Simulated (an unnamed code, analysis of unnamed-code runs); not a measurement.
# Migration in MgH2 (Pbcn): V_H hop (2.6 Å), charge +1

Wanted: path and barrier of a jump of H in MgH2 (Pbcn) at charge +1. The case: V_H hop (2.6 Å), in a cell of 96 host atoms with 1 H taken out.

Calculated with the unnamed code; plane-wave PAW DFT, PBEsol; nudged elastic band between two relaxed defect structures at fixed charge in a uniform background.

## 1. The starting structure

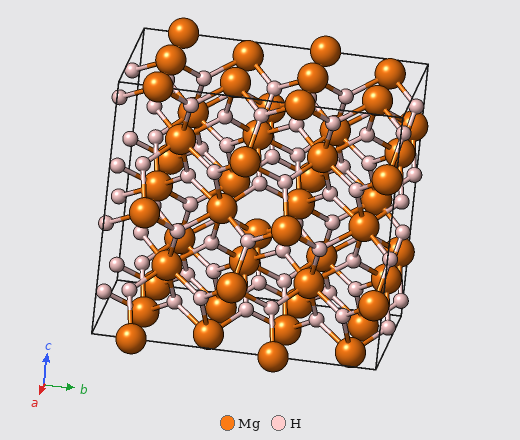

The cell as given, from a free direction (magnesium orange, hydrogen pink). Some periodic images of atoms are drawn too.

The cell holds 95 atoms: 32 Mg and 63 H. Its edges and angles: a = 8.952 Å, b = 10.787 Å, c = 9.789 Å, α = 90.0°, β = 90.0°, γ = 90.0°. It derives from MgH2 (space group Pbcn). Nearest the centre at fractional (0.751, 0.446, 0.625): H65 at 1.32 Å, Mg86 at 1.49 Å, H80 at 2.23 Å, H95 at 2.23 Å, Mg61 at 2.47 Å, Mg49 at 2.47 Å, Mg14 at 2.54 Å, H55 at 2.54 Å. The cell carries charge +1.

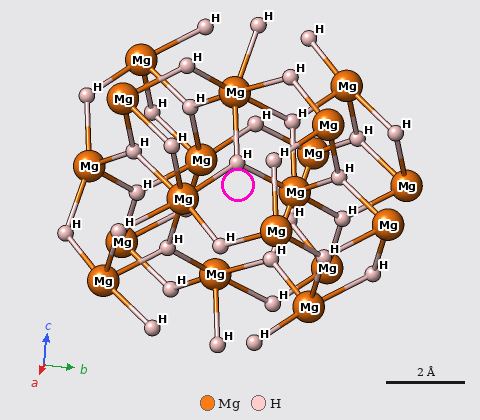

The atoms within 5 Å of the centre. A ring marks the middle of the ideal hop wherever no atom is near it.

The cell's shortest repeat is 9.0 Å.

## 2. Relaxation of the start point, charge +1

A barrier is counted from a minimum, so both ends are relaxed first. Small random displacements break the symmetry of the ideal sites, so that the defect can distort if it gains by it. The charge of +1 is set by the electron count, and a uniform background keeps the cell neutral.

Contents of qp1_c96k1s.start/input.yaml:

```yaml
crystal:
  lattice:
    - [8.95206302, 0.0, 0.0]
    - [0.0, 10.78733776, 0.0]
    - [0.0, 0.0, 9.78929049]
  atoms:
    - { symbol: Mg, position: [0.25, 0.41523406, 0.375] }
    - { symbol: Mg, position: [0.0, 0.33476594, 0.125] }
[... 1 atom line left out ...]
    - { symbol: Mg, position: [0.0, 0.16523406, 0.375] }
[... 2 atom lines left out ...]
    - { symbol: H, position: [0.38500207, 0.3030364, 0.46055013] }
[... 6 atom lines left out ...]
    - { symbol: Mg, position: [0.0, 0.33476594, 0.625] }
[... 1 atom line left out ...]
    - { symbol: Mg, position: [0.0, 0.16523406, 0.875] }
    - { symbol: H, position: [0.36499793, 0.4469636, 0.71055013] }
    - { symbol: H, position: [0.11499793, 0.3030364, 0.78944987] }
[... 1 atom line left out ...]
    - { symbol: H, position: [0.13500207, 0.4469636, 0.53944987] }
[... 1 atom line left out ...]
    - { symbol: H, position: [0.11499793, 0.1969636, 0.53944987] }
    - { symbol: H, position: [0.38500207, 0.1969636, 0.71055013] }
[... 4 atom lines left out ...]
    - { symbol: Mg, position: [0.0, 0.66523406, 0.375] }
[... 4 atom lines left out ...]
    - { symbol: H, position: [0.36499793, 0.5530364, 0.46055013] }
[... 4 atom lines left out ...]
    - { symbol: Mg, position: [0.0, 0.83476594, 0.625] }
    - { symbol: Mg, position: [0.25, 0.58476594, 0.625] }
    - { symbol: Mg, position: [0.0, 0.66523406, 0.875] }
[... 5 atom lines left out ...]
    - { symbol: H, position: [0.11499793, 0.6969636, 0.53944987] }
    - { symbol: H, position: [0.38500207, 0.6969636, 0.71055013] }
    - { symbol: H, position: [0.13500207, 0.5530364, 0.78944987] }
    - { symbol: Mg, position: [0.75, 0.41523406, 0.375] }
[... 2 atom lines left out ...]
    - { symbol: Mg, position: [0.5, 0.16523406, 0.375] }
    - { symbol: H, position: [0.86499793, 0.4469636, 0.21055013] }
    - { symbol: H, position: [0.61499793, 0.3030364, 0.28944987] }
    - { symbol: H, position: [0.88500207, 0.3030364, 0.46055013] }
    - { symbol: H, position: [0.63500207, 0.4469636, 0.03944987] }
    - { symbol: H, position: [0.86499793, 0.0530364, 0.46055013] }
[... 3 atom lines left out ...]
    - { symbol: Mg, position: [0.75, 0.41523406, 0.875] }
    - { symbol: Mg, position: [0.5, 0.33476594, 0.625] }
    - { symbol: Mg, position: [0.75, 0.08476594, 0.625] }
    - { symbol: Mg, position: [0.5, 0.16523406, 0.875] }
    - { symbol: H, position: [0.86499793, 0.4469636, 0.71055013] }
    - { symbol: H, position: [0.61499793, 0.3030364, 0.78944987] }
    - { symbol: H, position: [0.88500207, 0.3030364, 0.96055013] }
[... 1 atom line left out ...]
    - { symbol: H, position: [0.61499793, 0.1969636, 0.53944987] }
    - { symbol: H, position: [0.88500207, 0.1969636, 0.71055013] }
    - { symbol: H, position: [0.63500207, 0.0530364, 0.78944987] }
[... 3 atom lines left out ...]
    - { symbol: Mg, position: [0.5, 0.66523406, 0.375] }
[... 2 atom lines left out ...]
    - { symbol: H, position: [0.88500207, 0.8030364, 0.46055013] }
[... 1 atom line left out ...]
    - { symbol: H, position: [0.86499793, 0.5530364, 0.46055013] }
[... 2 atom lines left out ...]
    - { symbol: H, position: [0.63500207, 0.5530364, 0.28944987] }
[... 2 atom lines left out ...]
    - { symbol: Mg, position: [0.75, 0.58476594, 0.625] }
    - { symbol: Mg, position: [0.5, 0.66523406, 0.875] }
[... 1 atom line left out ...]
    - { symbol: H, position: [0.61499793, 0.8030364, 0.78944987] }
[... 2 atom lines left out ...]
    - { symbol: H, position: [0.86499793, 0.5530364, 0.96055013] }
    - { symbol: H, position: [0.61499793, 0.6969636, 0.53944987] }
    - { symbol: H, position: [0.88500207, 0.6969636, 0.71055013] }
    - { symbol: H, position: [0.63500207, 0.5530364, 0.78944987] }
total_charge: 1
basis:
  ecutwfc: 420
  xc_grid: 2
hamiltonian:
  xc: pbesol
kpoints:
  mp_grid: { grid: [1, 1, 1], shift: [0.25, 0.25, 0.25] }
scf:
  occupations: { method: fixed }
  max_iter: 120
output:
  forces: true
relax:
  f_tol: 0.02
  max_steps: 70
  random_displacement: { amplitude: 0.03, seed: 9898 }
```

Command:

```sh
$ dft run input.yaml --threads 4 --pin off --max-ram 14131MiB --backend cpu --events-out ev --progress --plain --runs-dir out
```

Numbers of over 12 decimals in the logs are rounded to 6 here.

Output:

```text
[... repeated set-up lines and file paths are left out, and long positions are rounded to six places ...]
The last accepted step is kept in <dir> (removed where the run ends without a failure and the disk answers)
Engine: dft, aarch64-unknown-linux-gnu
Pseudopotentials: kind: paw
Pseudopotential: Mg, paw, valence charge 10, recommended cutoff 420 eV (normal), Mg.paw
Pseudopotential: H, paw, valence charge 1, recommended cutoff 420 eV (normal), H.paw
Functional definition: PBEsol
  exchange = pbesol_x
  correlation = pbesol_c
Crystal: 95 atoms, lattice volume = 945.341 Å³
Basis set: ecut = 420 eV, 18469 PW (Γ), exchange–correlation on 120×150×144 points (8 copies of the dense FFT grid, shifted against one another)
Bands: 286, of which v1, the nominal top of the filled ones, is band 191 counted from 1 (190 counted from 0)
Symmetry: 1 space group operations
k-points: 1
Non-local potential: Mg, projectors of the file, l = 0: 3, l = 1: 2, l = 2: 1
Non-local potential: H, projectors of the file, l = 0: 2, l = 1: 1
PAW form: soft (Blöchl's): semilocal exchange-correlation on the pseudo side does not see the compensation charge
PAW frozen core: Mg, regenerated for the run's functional, and the local potential with it (the file was generated under x = pbe(κ = 0.804, μ = 0.219515), c = pbe(β = 0.066725))
PAW one-centre angular grid: Mg, 110 points (default); XC on 64 Gauss nodes
PAW one-centre angular grid: H, 110 points (default); XC on 64 Gauss nodes
Initial density: superposition of atomic densities (neutral atoms scaled as one to the charged cell's electrons: chi_scale 0, normalization atom), corrected by the library's trained network
Initial wavefunctions: pseudopotential atomic-orbital guess
Functional: x = pbesol(κ = 0.804, μ = 0.123457), c = pbesol(β = 0.046)
SCF iter   1: F=—  HF=-62192.067542 eV  |F-HF|=—  |Δ(HF+E_count)|=         —  Δρ=9.14e-3  dr2=1.09e0  ethr=1.77e-3  ⟨swp⟩=4.0  Hψ=791  notcnv=0  defer=93
preconditioner: auto → Resta (q_TF=auto, 2.346 Å⁻¹)  ε∞=2.6  [insulator: Δε(μ)=2.206 eV  Ē_g=10.694 eV  n_scr=208 (ndim 8)  ℏωp=13.6 eV  f_vac=0.000  ε∞_Penn≈2.6]
SCF iter   2: F=—  HF=-62191.760598 eV  |F-HF|=—  |Δ(HF+E_count)|=   3.07e-1  Δρ=4.44e-3  dr2=2.47e-1  ethr=2.85e-4  ⟨swp⟩=3.0  Hψ=297  notcnv=0  defer=93
SCF iter   3: F=—  HF=-62191.678799 eV  |F-HF|=—  |Δ(HF+E_count)|=   8.18e-2  Δρ=6.35e-4  dr2=5.40e-3  ethr=6.46e-5  ⟨swp⟩=4.0  Hψ=362  notcnv=0  defer=54
automatic band count: iteration 3 solves 247 bands in place of 286: the levels show a gap, and the empty bands left out lie too high to hold charge; the band table lists the bands solved (type scf.n_extra_bands for more)
SCF iter   4: F=—  HF=-62191.678847 eV  |F-HF|=—  |Δ(HF+E_count)|=   4.78e-5  Δρ=1.37e-4  dr2=2.74e-4  ethr=1.41e-6  ⟨swp⟩=2.0  Hψ=312  notcnv=0  defer=54
iter 5 did not close the SCF: its close was put off for the readings that it lacked (scf_convergence_deferred on its scf_iter line)
SCF iter   5: F=-62191.678899 eV  HF=-62191.678901 eV  |F-HF|=1.11e-6  |Δ(HF+E_count)|=   5.40e-5  Δρ=2.81e-5  dr2=7.39e-6  ethr=7.17e-8  ⟨swp⟩=2.0  Hψ=390  notcnv=0  defer=54
SCF iter   6: F=-62191.678901 eV  HF=-62191.678901 eV  |F-HF|=8.02e-8  |Δ(HF+E_count)|=   6.10e-7  Δρ=7.50e-6  dr2=5.48e-7  ethr=1.94e-9  ⟨swp⟩=2.0  Hψ=653  notcnv=0
SCF 1 converged in 6 iterations: F = -62191.678901 eV  dr2 = 5.48e-7
  greatest PAW one-centre occupation: 1.000 electrons in one spin orbital (limit 2), on the Mg atom at site 26 (counted from 0), in its partial waves of l = 0
relax step   1: F+E_penalty+E_count = -62191.67890107 eV  Δ(F+E_penalty+E_count) = +0.000e0 eV  max|allowed force component| = 1.425e0 eV/Å  Δτ_max = 0.0000 Å  (6 SCF iters, dr2 threshold 1.00e-5 eV, accepted)
[... the SCF cycles and remarks between the steps are left out from here to the last step ...]
relax step   2: F+E_penalty+E_count = -62192.43522707 eV  Δ(F+E_penalty+E_count) = -7.563e-1 eV  max|allowed force component| = 2.153e-1 eV/Å  Δτ_max = 0.1949 Å  (5 SCF iters, dr2 threshold 1.00e-4 eV, accepted)
relax step   3: F+E_penalty+E_count = -62192.61948167 eV  Δ(F+E_penalty+E_count) = -1.843e-1 eV  max|allowed force component| = 4.548e-2 eV/Å  Δτ_max = 0.1630 Å  (6 SCF iters, dr2 threshold 2.90e-6 eV, accepted)
SCF iter   1: F=—  HF=-62192.627828 eV  |F-HF|=—  |Δ(HF+E_count)|=         —  Δρ=1.20e-3  dr2=1.10e-2  ethr=2.45e-5  ⟨swp⟩=4.0  Hψ=336  notcnv=0  defer=54
automatic band count: iteration 1 solves 247 bands in place of 286: the levels show a gap, and the empty bands left out lie too high to hold charge; the band table lists the bands solved (type scf.n_extra_bands for more)
SCF iter   2: F=—  HF=-62192.625982 eV  |F-HF|=—  |Δ(HF+E_count)|=   1.85e-3  Δρ=6.51e-4  dr2=3.43e-3  ethr=2.87e-6  ⟨swp⟩=1.0  Hψ=255  notcnv=0  defer=54
SCF iter   3: F=—  HF=-62192.625126 eV  |F-HF|=—  |Δ(HF+E_count)|=   8.55e-4  Δρ=4.34e-5  dr2=2.13e-5  ethr=8.97e-7  ⟨swp⟩=2.0  Hψ=262  notcnv=0  defer=50
SCF iter   4: F=—  HF=-62192.625117 eV  |F-HF|=—  |Δ(HF+E_count)|=   9.26e-6  Δρ=8.59e-6  dr2=8.97e-7  ethr=5.57e-9  ⟨swp⟩=2.0  Hψ=357  notcnv=0  defer=49
SCF iter   5: F=-62192.625117 eV  HF=-62192.625117 eV  |F-HF|=2.27e-8  |Δ(HF+E_count)|=   3.19e-7  Δρ=2.21e-6  dr2=5.35e-8  ethr=2.62e-11  ⟨swp⟩=4.0  Hψ=824  notcnv=0
SCF 4 converged in 5 iterations: F = -62192.625117 eV  dr2 = 5.35e-8
relax step   4: F+E_penalty+E_count = -62192.62511737 eV  Δ(F+E_penalty+E_count) = -5.636e-3 eV  max|allowed force component| = 6.036e-3 eV/Å  Δτ_max = 0.0428 Å  (5 SCF iters, accepted)
SCF converged after 5 iterations
Free energy (F): -62192.625117 eV
Harris-Foulkes:  -62192.625117 eV  (|F-HF|=2.27e-8)
Internal energy: -62192.625117 eV  (E = F + TS)
E sigma→0 (E₀):  -62192.625117 eV
Fermi energy:    2.089309 eV
--- Per-component energies (eV) ---
  E_band       = -11868.935897
  E_kinetic    = 3288.842025
  E_local      = -54654.160116  (includes V_loc(G=0)·N_el)
  E_nonlocal   = 3152.607834
  E_hartree    = 19574.896507
  E_xc         = -1479.142877
  E_vxc        = -1922.414651  (∫ρ·V_xc dr)
  E_paw        = -9022.956305  (= ΣΔE_a)
  E_vpaw       = -883.525206  (= ΣTr[D̂ρ^β])
  E_aug_tail   = -0.077674  (compensation charges beyond the density's cutoff)
  E_ewald      = -23054.518103
  E_core_change = 1.883593  (= ΣΔE_core)
  E_smearing   = -0.000000  (= −TS)
  E_closure    = 0.000000  (closes the sum)
  E_deformation_potential = 10.315322  (in the stress; not in F)
  Σ components = -62192.625117   (vs F -62192.625117, Δ=0.00e0)
--- Forces (eV/Å), atoms counted from 1 ---
  atom   1  Mg     0.00028702    -0.00085032     0.00249427
  atom   2  Mg    -0.00301051    -0.00189251     0.00248489
  [... 11 atoms left out ...]
  atom  14  Mg    -0.00122570     0.00051041    -0.00175030
  [... 34 atoms left out ...]
  atom  49  Mg     0.00092314    -0.00469186    -0.00451908
  [... 5 atoms left out ...]
  atom  55  H      0.00133898     0.00071402     0.00341705
  [... 5 atoms left out ...]
  atom  61  Mg    -0.00217578     0.00081484    -0.00603599
  atom  62  Mg     0.00147568    -0.00049001     0.00150202
  [... 2 atoms left out ...]
  atom  65  H     -0.00144834    -0.00374374     0.00057044
  atom  66  H      0.00026673    -0.00191163    -0.00501054
  [... 13 atoms left out ...]
  atom  80  H      0.00148317    -0.00170541     0.00037243
  [... 5 atoms left out ...]
  atom  86  Mg     0.00021616     0.00237745     0.00338956
  [... 8 atoms left out ...]
  atom  95  H     -0.00069362     0.00332291    -0.00022298
  max |Σ_I F_I| component: 5.83e-5 eV/Å
--- Relaxed structure (4 steps of the walk, 4 accepted, 0 SCFs on fresh bases) ---
  F+E_penalty+E_count = -62192.62511737 eV   max|allowed force component| = 6.036e-3 eV/Å
  atoms:
    - { symbol: Mg, position: [0.249230, 0.415895, 0.374026] }
    - { symbol: Mg, position: [0.005524, 0.332375, 0.119073] }
    [... 11 atoms left out ...]
    - { symbol: Mg, position: [-4.2045174148518605e-5, 0.334843, 0.625148] }
    [... 34 atoms left out ...]
    - { symbol: Mg, position: [0.771163, 0.410143, 0.351042] }
    [... 5 atoms left out ...]
    - { symbol: H, position: [0.882411, 0.302143, 0.460721] }
    [... 5 atoms left out ...]
    - { symbol: Mg, position: [0.747967, 0.414507, 0.870457] }
    - { symbol: Mg, position: [0.474418, 0.316012, 0.636935] }
    [... 2 atoms left out ...]
    - { symbol: H, position: [0.853057, 0.445561, 0.698815] }
    - { symbol: H, position: [0.609040, 0.301155, 0.788453] }
    [... 13 atoms left out ...]
    - { symbol: H, position: [0.852952, 0.548689, 0.461353] }
    [... 5 atoms left out ...]
    - { symbol: Mg, position: [0.762557, 0.604328, 0.632810] }
    [... 8 atoms left out ...]
    - { symbol: H, position: [0.630635, 0.551269, 0.778630] }
```

Run time: 23 s. Hardware: 4 threads of Arm Neoverse V2, shared host; peak memory 1.4 GiB; 89 s of CPU time.

Step by step:

```csv
step,energy less that of the first step (eV),largest force component (eV/Å)
1,0.0000,1.4254
2,-0.7563,0.2153
3,-0.9406,0.0455
4,-0.9462,0.0060
```

The atoms that moved most (Å, from the sites as typed, ahead of the random displacement):

```csv
atom,dx,dy,dz,length
Mg62,-0.231,-0.203,0.117,0.329
Mg49,0.188,-0.056,-0.234,0.305
Mg86,0.111,0.210,0.077,0.250
H53,0.099,0.066,-0.141,0.184
H23,-0.073,-0.129,0.103,0.181
H65,-0.108,-0.016,-0.114,0.158
H94,0.082,0.078,0.078,0.137
H80,-0.109,-0.048,0.008,0.120
```

Neighbours of H65 at the end:

```csv
atom,distance (Å)
Mg14,1.917
Mg61,1.955
Mg86,2.002
H95,2.424
H80,2.577
H70,2.681
H92,2.744
H55,2.810
H94,2.821
H66,2.823
```

This step gave:

* free energy: -62192.6251 eV
* r.m.s. move of the farther half of the atoms: 0.03506 Å
* largest move from the ideal geometry of this structure, a common shift of the far atoms taken out: 0.3266 Å

The relaxation gained 0.946 eV and ended with a largest force component of 0.0060 eV/Å.

(Part 1 of 3 ends here.)

[Logs are printed without paths, hosts, clocks, repeated set-up lines and the standing remarks that a program may print on its own settings, such as how far it seeks lower states.]

[Hosts, paths, dates, database ids (printed as entryN), source tags and the programs' standing remarks are cut or masked in the printed files.]
